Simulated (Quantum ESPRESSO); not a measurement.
# KClO2: valence-band photoemission, part 8 of 15

Aim: the valence spectrum of KClO2 from He I to hard X-rays, and which orbitals make each feature.

Quantum ESPRESSO 7.5; DFT, PBEsol, plane waves, ultrasoft GBRV pseudopotentials, scalar-relativistic (the session's first sound run).

So far. Step 5 (The base run: bands): The path shows an indirect gap of 2.19 eV (valence top at Γ, conduction bottom at Y). The least direct gap is 2.93 eV. Step 6 (With LDA: self-consistent run): At this level the gap is 2.11 eV on the k-mesh of the self-consistent run, which can miss the band edges.

## (9) With LDA: bands

Level of this step: DFT, LDA, plane waves, ultrasoft GBRV pseudopotentials, scalar-relativistic (Quantum ESPRESSO).

The bands are solved at chosen points on the fixed potential.

bands.in

```
&control
  calculation = 'bands'
  prefix = 'pes'
  outdir = './tmp'
  pseudo_dir = './pp'
  verbosity = 'high'
/
&system
  ibrav = 0
  nat = 8
  ntyp = 3
  ecutwfc = 40.0
  ecutrho = 200.0
  occupations = 'smearing'
  nbnd = 48
  smearing = 'fd'
  degauss = 0.00147
/
&electrons
  conv_thr = 4.8e-08
  mixing_beta = 0.5
  electron_maxstep = 120
  diago_full_acc = .true.
/
ATOMIC_SPECIES
K 39.0983 k_lda_v1.4.uspp.F.UPF
Cl 35.4500 cl_lda_v1.4.uspp.F.UPF
O 15.9990 o_lda_v1.2.uspp.F.UPF
CELL_PARAMETERS angstrom
 3.072300000 -3.189900000 0.000000000
 3.072300000 3.189900000 0.000000000
 0.000000000 0.000000000 7.375500000
ATOMIC_POSITIONS crystal
K 0.000000000 0.000000000 0.500000000
K 0.000000000 0.000000000 0.000000000
Cl 0.468610000 0.531390000 0.750000000
Cl 0.531390000 0.468610000 0.250000000
O 0.881600000 0.531000000 0.250000000
O 0.118400000 0.469000000 0.750000000
O 0.531000000 0.881600000 0.750000000
O 0.469000000 0.118400000 0.250000000
K_POINTS crystal
94
 0.00000000 0.00000000 0.00000000 1
 -0.05000000 0.05000000 0.00000000 1
 -0.10000000 0.10000000 0.00000000 1
 -0.15000000 0.15000000 0.00000000 1
 -0.20000000 0.20000000 0.00000000 1
 -0.25000000 0.25000000 0.00000000 1
 ! [... 86 more points ...]
 0.00000000 0.50000000 0.45000000 1
 0.00000000 0.50000000 0.50000000 1
```

Command:

```
$ OMP_NUM_THREADS=1 mpirun -n 4 pw.x -nk 4 -in bands.in > bands.out
```

Log:

```text
[banner, memory and clock lines left out]
Program PWSCF v.7.5 starts

          URL

     Atomic positions and unit cell read from directory:
     ./tmp/pes.save/

     Message from routine setup:
     using ibrav=0 with symmetry is DISCOURAGED, use correct ibrav instead

     G-vector sticks info

     bravais-lattice index     =            0
     lattice parameter (alat)  =       8.3693  a.u.
     unit-cell volume          =     975.5707 (a.u.)^3
     number of atoms/cell      =            8
     number of atomic types    =            3
     number of electrons       =        56.00
     number of Kohn-Sham states=           48
     kinetic-energy cutoff     =      40.0000  Ry
     charge density cutoff     =     200.0000  Ry
     Exchange-correlation= SLA  PZ   NOGX NOGC
                           (   1   1   0   0   0   0   0)

     celldm(1)=   8.369266  celldm(2)=   0.000000  celldm(3)=   0.000000
     celldm(4)=   0.000000  celldm(5)=   0.000000  celldm(6)=   0.000000

     crystal axes: (cart. coord. in units of alat)
               a(1) = (   0.693705  -0.720259   0.000000 )
               a(2) = (   0.693705   0.720259   0.000000 )
               a(3) = (   0.000000   0.000000   1.665340 )

     reciprocal axes: (cart. coord. in units 2 pi/alat)
               b(1) = (  0.720767 -0.694195  0.000000 )
               b(2) = (  0.720767  0.694195 -0.000000 )
               b(3) = ( -0.000000  0.000000  0.600478 )

     PseudoPot. # 1 for K  read from file:
     ./pp/k_lda_v1.4.uspp.F.UPF
     Pseudo is Ultrasoft + core correction, Zval =  9.0
     Generated by new atomic code, or converted to UPF format
     Using radial grid of  841 points,  6 beta functions with:
                l(1) =   0
                l(2) =   0
                l(3) =   1
                l(4) =   1
                l(5) =   2
                l(6) =   2
     Q(r) pseudized with  6 coefficients,  rinner =    1.500   1.500   1.500
                                                       1.500   1.500

     PseudoPot. # 2 for Cl read from file:
     ./pp/cl_lda_v1.4.uspp.F.UPF
     Pseudo is Ultrasoft + core correction, Zval =  7.0
     Generated by new atomic code, or converted to UPF format
     Using radial grid of  909 points,  6 beta functions with:
                l(1) =   0
                l(2) =   0
                l(3) =   1
                l(4) =   1
                l(5) =   2
                l(6) =   2
     Q(r) pseudized with  8 coefficients,  rinner =    1.300   1.300   1.300
                                                       1.300   1.300

     PseudoPot. # 3 for O  read from file:
     ./pp/o_lda_v1.2.uspp.F.UPF
     Pseudo is Ultrasoft + core correction, Zval =  6.0
     Generated by new atomic code, or converted to UPF format
     Using radial grid of  737 points,  5 beta functions with:
                l(1) =   0
                l(2) =   0
                l(3) =   1
                l(4) =   1
                l(5) =   2
     Q(r) pseudized with  8 coefficients,  rinner =    0.900   0.900   0.900
                                                       0.900   0.900

     atomic species   valence    mass     pseudopotential
     K                 9.00    39.09830     K ( 1.00)
     Cl                7.00    35.45000     Cl( 1.00)
     O                 6.00    15.99900     O ( 1.00)

      8 Sym. Ops., with inversion, found ( 4 have fractional translation)

                                    s                        frac. trans.

      isym =  1     identity

 cryst.   s( 1) = (     1          0          0      )
                  (     0          1          0      )
                  (     0          0          1      )

 cart.    s( 1) = (  1.0000000 -0.0000000  0.0000000 )
                  (  0.0000000  1.0000000  0.0000000 )
                  (  0.0000000  0.0000000  1.0000000 )

      isym =  2     180 deg rotation - cart. axis [0,0,1]

 cryst.   s( 2) = (    -1          0          0      )    f =(  0.0000000 )
                  (     0         -1          0      )       (  0.0000000 )
                  (     0          0          1      )       ( -0.5000000 )

 cart.    s( 2) = ( -1.0000000  0.0000000  0.0000000 )    f =(  0.0000000 )
                  ( -0.0000000 -1.0000000  0.0000000 )       (  0.0000000 )
                  (  0.0000000  0.0000000  1.0000000 )       ( -0.8326701 )

      isym =  3     180 deg rotation - cart. axis [0,1,0]

 cryst.   s( 3) = (     0         -1          0      )    f =(  0.0000000 )
                  (    -1          0          0      )       (  0.0000000 )
                  (     0          0         -1      )       ( -0.5000000 )

 cart.    s( 3) = ( -1.0000000 -0.0000000  0.0000000 )    f =(  0.0000000 )
                  ( -0.0000000  1.0000000  0.0000000 )       (  0.0000000 )
                  (  0.0000000  0.0000000 -1.0000000 )       ( -0.8326701 )

      isym =  4     180 deg rotation - cart. axis [1,0,0]

 cryst.   s( 4) = (     0          1          0      )
                  (     1          0          0      )
                  (     0          0         -1      )

 cart.    s( 4) = (  1.0000000  0.0000000  0.0000000 )
                  (  0.0000000 -1.0000000  0.0000000 )
                  (  0.0000000  0.0000000 -1.0000000 )

      isym =  5     inversion

 cryst.   s( 5) = (    -1          0          0      )
                  (     0         -1          0      )
                  (     0          0         -1      )

 cart.    s( 5) = ( -1.0000000  0.0000000  0.0000000 )
                  ( -0.0000000 -1.0000000  0.0000000 )
                  (  0.0000000  0.0000000 -1.0000000 )

      isym =  6     inv. 180 deg rotation - cart. axis [0,0,1]

 cryst.   s( 6) = (     1          0          0      )    f =(  0.0000000 )
                  (     0          1          0      )       (  0.0000000 )
                  (     0          0         -1      )       ( -0.5000000 )

 cart.    s( 6) = (  1.0000000 -0.0000000  0.0000000 )    f =(  0.0000000 )
                  (  0.0000000  1.0000000  0.0000000 )       (  0.0000000 )
                  (  0.0000000  0.0000000 -1.0000000 )       ( -0.8326701 )

      isym =  7     inv. 180 deg rotation - cart. axis [0,1,0]

 cryst.   s( 7) = (     0          1          0      )    f =(  0.0000000 )
                  (     1          0          0      )       (  0.0000000 )
                  (     0          0          1      )       ( -0.5000000 )

 cart.    s( 7) = (  1.0000000  0.0000000  0.0000000 )    f =(  0.0000000 )
                  (  0.0000000 -1.0000000  0.0000000 )       (  0.0000000 )
                  (  0.0000000  0.0000000  1.0000000 )       ( -0.8326701 )

      isym =  8     inv. 180 deg rotation - cart. axis [1,0,0]

[...]
k(   16) = (   0.0130408   0.6941949   0.0000000), wk =   0.0212766
[...]
cryst. coord.
[...]
k(   87) = (  -0.0000000   0.5000000   0.1500000), wk =   0.0212766
        k(   88) = (  -0.0000000   0.5000000   0.2000000), wk =   0.0212766
        k(   89) = (  -0.0000000   0.5000000   0.2500000), wk =   0.0212766
        k(   90) = (  -0.0000000   0.5000000   0.3000000), wk =   0.0212766
        k(   91) = (  -0.0000000   0.5000000   0.3500000), wk =   0.0212766
        k(   92) = (  -0.0000000   0.5000000   0.4000000), wk =   0.0212766
        k(   93) = (  -0.0000000   0.5000000   0.4500000), wk =   0.0212766
        k(   94) = (  -0.0000000   0.5000000   0.5000000), wk =   0.0212766

     Dense  grid:    46547 G-vectors     FFT dimensions: (  40,  40,  64)

     Smooth grid:    33331 G-vectors     FFT dimensions: (  36,  36,  60)

     Dynamical RAM for                 wfc:       3.05 MB

     Dynamical RAM for     wfc (w. buffer):       3.05 MB

     Dynamical RAM for           str. fact:       2.13 MB

     Dynamical RAM for           local pot:       0.00 MB

     Dynamical RAM for          nlocal pot:       7.89 MB

     Dynamical RAM for                qrad:       3.41 MB

     Dynamical RAM for          rho,v,vnew:       4.47 MB

     Dynamical RAM for           G-vectors:       2.92 MB

     Dynamical RAM for          h,s,v(r/c):       0.42 MB

     Dynamical RAM for          <psi|beta>:       0.09 MB

     Dynamical RAM for                 psi:       6.11 MB

     Dynamical RAM for                hpsi:       6.11 MB

     Dynamical RAM for                spsi:       6.11 MB

     Dynamical RAM for      wfcinit/wfcrot:       6.16 MB

     Dynamical RAM for           addusdens:      34.27 MB

     Check: negative core charge=   -0.000002

     The potential is recalculated from file :
     ./tmp/pes.save/charge-density

     negative rho (up, down):  2.462E-02 0.000E+00
     Starting wfcs are   40 randomized atomic wfcs +    8 random wfcs

     Band Structure Calculation
     Davidson diagonalization with overlap

     Computing kpt #:     1  of    24 on this pool

     Computing kpt #:     2  of    24 on this pool

     Computing kpt #:     3  of    24 on this pool

     Computing kpt #:     4  of    24 on this pool

     Computing kpt #:     5  of    24 on this pool

     Computing kpt #:     6  of    24 on this pool

     Computing kpt #:     7  of    24 on this pool

     Computing kpt #:     8  of    24 on this pool

     Computing kpt #:     9  of    24 on this pool

     Computing kpt #:    10  of    24 on this pool

     Computing kpt #:    11  of    24 on this pool

     Computing kpt #:    12  of    24 on this pool

     Computing kpt #:    13  of    24 on this pool

     Computing kpt #:    14  of    24 on this pool

     Computing kpt #:    15  of    24 on this pool

     Computing kpt #:    16  of    24 on this pool

     Computing kpt #:    17  of    24 on this pool

     Computing kpt #:    18  of    24 on this pool

     Computing kpt #:    19  of    24 on this pool

     Computing kpt #:    20  of    24 on this pool

     Computing kpt #:    21  of    24 on this pool

     Computing kpt #:    22  of    24 on this pool

     Computing kpt #:    23  of    24 on this pool

     Computing kpt #:    24  of    24 on this pool

     ethr =  8.57E-11,  avg # of iterations = 68.8

     End of band structure calculation

          k = 0.0000 0.0000 0.0000 (  4171 PWs)   bands (ev):

   -24.5912 -24.5527 -18.7916 -18.7719 -15.1129 -15.1124  -8.8681  -8.3570
    -8.3004  -8.2583  -8.2265  -8.2178  -8.1355  -7.8421  -3.5873  -3.5425
    -3.5000  -3.3774  -3.0148  -2.0828   1.0470   1.2293   1.2470   1.2897
     1.5207   1.5591   3.9848   4.4900   7.4408   8.9045   9.1714   9.3301
     9.3551   9.7764  10.0514  11.2680  11.5499  11.7985  12.2907  12.5240
    12.6725  13.1006  13.3210  13.4496  13.4720  13.5316  13.7976  15.1719

          k = 0.0000 0.0694 0.0000 (  4183 PWs)   bands (ev):

   -24.5908 -24.5525 -18.7892 -18.7684 -15.1210 -15.1131  -8.8788  -8.3907
    -8.2882  -8.2581  -8.2299  -8.2200  -8.1350  -7.8588  -3.5536  -3.5210
    -3.4796  -3.3479  -3.0014  -2.0829   1.0472   1.2259   1.2323   1.3012
     1.5279   1.5541   3.9707   4.4688   7.4488   8.8499   9.0751   9.2624
     9.3386   9.8018  10.0767  11.3213  11.5842  11.8303  12.0697  12.5265
    12.9278  13.1128  13.2292  13.3045  13.5463  13.7240  13.8225  15.2085

          k = 0.0000 0.1388 0.0000 (  4198 PWs)   bands (ev):

   -24.5899 -24.5520 -18.7822 -18.7586 -15.1377 -15.1220  -8.9098  -8.4721
    -8.2688  -8.2577  -8.2385  -8.2262  -8.1329  -7.9053  -3.4581  -3.4580
    -3.4197  -3.2634  -2.9631  -2.0827   1.0486   1.1920   1.2162   1.3348
     1.5398   1.5491   3.9305   4.4082   7.4649   8.6972   8.8221   9.0664
[...]
k =-0.0000 0.2083 0.0000 (  4186 PWs)   bands (ev):

[...]
k = 0.0000 0.2777 0.0000 (  4184 PWs)   bands (ev):

[...]
k = 0.0000 0.3471 0.0000 (  4164 PWs)   bands (ev):

[...]
k =-0.0000 0.4165 0.0000 (  4172 PWs)   bands (ev):

[...]
k =-0.0000 0.4859 0.0000 (  4152 PWs)   bands (ev):

[...]
k = 0.0000 0.5554 0.0000 (  4148 PWs)   bands (ev):

[...]
k = 0.0000 0.6248 0.0000 (  4140 PWs)   bands (ev):

[...]
k = 0.0000 0.6942 0.0000 (  4148 PWs)   bands (ev):

[...]
k = 0.0026 0.6942 0.0000 (  4144 PWs)   bands (ev):

[...]
k = 0.0052 0.6942 0.0000 (  4148 PWs)   bands (ev):

[...]
k = 0.0078 0.6942 0.0000 (  4148 PWs)   bands (ev):

[...]
k = 0.0104 0.6942 0.0000 (  4148 PWs)   bands (ev):

[...]
k = 0.0130 0.6942 0.0000 (  4148 PWs)   bands (ev):

[...]
k = 0.0156 0.6942 0.0000 (  4148 PWs)   bands (ev):

[...]
k = 0.0183 0.6942 0.0000 (  4152 PWs)   bands (ev):

[...]
k = 0.0209 0.6942 0.0000 (  4152 PWs)   bands (ev):

[...]
k = 0.6947-0.0000 0.0000 (  4148 PWs)   bands (ev):

[...]
k = 0.4863-0.0000 0.0000 (  4136 PWs)   bands (ev):

[...]
k = 0.3473-0.0000 0.0000 (  4186 PWs)   bands (ev):

[...]
k = 0.3473-0.0000 0.3002 (  4158 PWs)   bands (ev):

[...]
k = 0.4863-0.0000 0.3002 (  4166 PWs)   bands (ev):

[...]
k = 0.6947-0.0000 0.3002 (  4156 PWs)   bands (ev):

[...]
k = 0.0209 0.6942 0.3002 (  4148 PWs)   bands (ev):

[...]
k = 0.0183 0.6942 0.3002 (  4152 PWs)   bands (ev):

[...]
k = 0.0156 0.6942 0.3002 (  4152 PWs)   bands (ev):

[...]
k = 0.0130 0.6942 0.3002 (  4152 PWs)   bands (ev):

[...]
k = 0.0104 0.6942 0.3002 (  4148 PWs)   bands (ev):

[...]
k = 0.0078 0.6942 0.3002 (  4148 PWs)   bands (ev):

[...]
13.0167  13.0167  13.3513  13.3513  13.6559  13.6559  14.0894  14.0894

          k = 0.0052 0.6942 0.3002 (  4148 PWs)   bands (ev):

   -24.5615 -24.5615 -18.6581 -18.6581 -15.2874 -15.2874  -9.2794  -9.2794
    -8.3373  -8.3373  -8.2774  -8.2774  -8.1363  -8.1363  -2.5919  -2.5919
    -2.4651  -2.4651  -2.2561  -2.2561   1.1724   1.1724   1.2272   1.2272
     1.8545   1.8545   3.5677   3.5677   6.7167   6.7167   6.7836   6.7836
    10.2941  10.2941  12.2232  12.2232  12.5415  12.5415  12.9679  12.9679
    13.0147  13.0147  13.3546  13.3546  13.6521  13.6521  14.0896  14.0896

          k = 0.0026 0.6942 0.3002 (  4148 PWs)   bands (ev):

   -24.5615 -24.5615 -18.6581 -18.6581 -15.2874 -15.2874  -9.2795  -9.2795
[... further rows ...]
```

Run time: 3.1 min. Hardware: 4 MPI ranks of Arm Neoverse V1, shared host; 12 min of CPU time.

Numbers from this step:

```yaml
gap_on_the_path: 2.113 eV
least_direct_gap_on_the_path: 2.848 eV
```

The electronic bands at the labelled points (eV, zero at the valence-band maximum; v1 is the highest filled band, c1 the lowest empty one):

| point | v4 | v3 | v2 | v1 | c1 | c2 | c3 | c4 |
| --- | --- | --- | --- | --- | --- | --- | --- | --- |
| Γ | -2.97 | -2.93 | -0.51 | 0.00 | 2.95 | 4.42 | 4.68 | 4.84 |
| Y | -2.69 | -2.59 | -0.94 | -0.80 | 2.11 | 2.25 | 2.30 | 2.32 |
| C0 | -2.68 | -2.59 | -0.93 | -0.80 | 2.12 | 2.26 | 2.31 | 2.33 |
| jump to Σ0 | -2.68 | -2.59 | -0.93 | -0.80 | 2.12 | 2.26 | 2.31 | 2.33 |
| Γ | -2.97 | -2.93 | -0.51 | 0.00 | 2.95 | 4.42 | 4.68 | 4.84 |
| Z | -3.06 | -3.06 | -0.27 | -0.27 | 3.70 | 3.70 | 4.75 | 4.75 |
| A0 | -2.63 | -2.63 | -0.92 | -0.92 | 2.23 | 2.23 | 2.30 | 2.30 |
| jump to E0 | -2.63 | -2.63 | -0.92 | -0.92 | 2.23 | 2.23 | 2.30 | 2.30 |
| T | -2.63 | -2.63 | -0.92 | -0.92 | 2.23 | 2.23 | 2.29 | 2.29 |
| Y | -2.69 | -2.59 | -0.94 | -0.80 | 2.11 | 2.25 | 2.30 | 2.32 |
| jump to Γ | -2.97 | -2.93 | -0.51 | 0.00 | 2.95 | 4.42 | 4.68 | 4.84 |
| S | -3.04 | -2.87 | -0.60 | -0.49 | 2.36 | 2.85 | 4.03 | 4.26 |
| R | -2.97 | -2.97 | -0.60 | -0.60 | 2.64 | 2.64 | 4.22 | 4.22 |

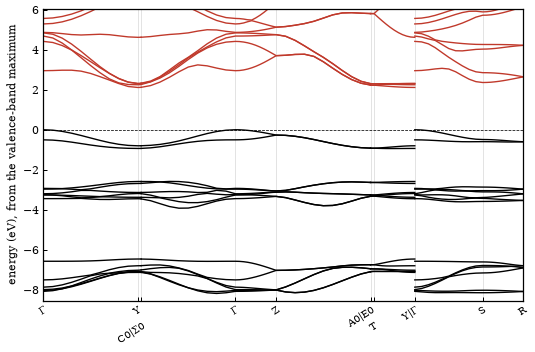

Electronic bands along the path; lines of filled and empty bands in two colours.

Side by side:

| quantity | this run | base run | difference |
| --- | --- | --- | --- |
| gap on the path (eV) | 2.1129 | 2.1922 | -0.0793 |
| least direct gap on the path (eV) | 2.8481 | 2.9321 | -0.0840 |

The two runs differ clearly in the gap on the path: 2.11 eV against 2.19 eV.

At this level the gap is 2.11 eV on the path.

(Continued in part 9 of 15.)

[Logs are printed without paths, hosts, clocks, repeated set-up lines and the standing remarks that a program may print on its own settings, such as how far it seeks lower states.]

[Hosts, paths, dates, database ids (printed as entryN), source tags and the programs' standing remarks are cut or masked in the printed files.]

[Maps of the electrostatic potential energy from the unnamed code leave out the sawtooth potential of an applied field or a dipole correction, so their vacuum need not be flat; work functions include it.]

[Peak lists hold at most the 14 tallest peaks of each spectrum; further lines can be left out.]
